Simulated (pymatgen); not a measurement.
# ZnP₂O₆ in two crystal structures

ZnP₂O₆ is shown here in two structures: monoclinic C2/c with a = 9.734 Å, b = 8.889 Å, c = 4.963 Å and β = 108.5°, and monoclinic Cc with a = 7.635 Å, b = 7.608 Å, c = 16.335 Å and β = 92.2°. Both patterns are computed, not measured: kinematic X-ray intensities for Ag Kα radiation (0.5609 Å) from 0° to 11°, with the atoms at rest and neutral spherical atoms. Lines under 1 % of the strongest are left out.

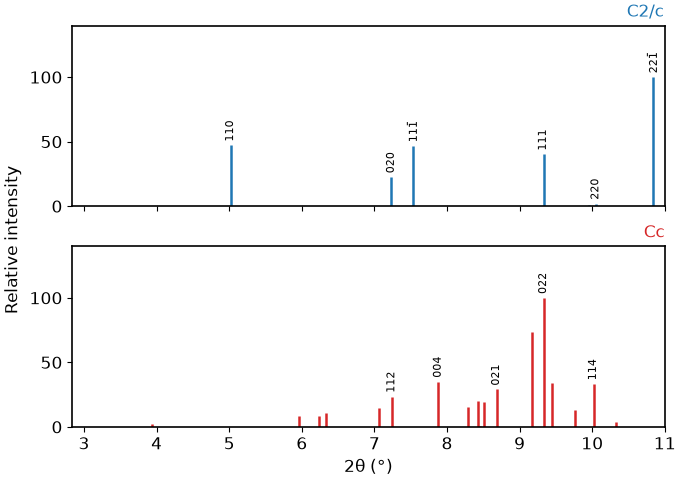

A line at 5.02° (47 %) points to C2/c: Cc has none within 0.6° of it. The C2/c form takes 11.3 Å³ an atom, the Cc form 13.2 Å³. The simulation doesn't tell which of the two is stable.

Measured cost of the runs behind these results (pymatgen, X-ray powder pattern, ZnP2O6): 2 runs, 1.4 to 1.7 s each, on 1 thread of Arm Neoverse V1, shared host.
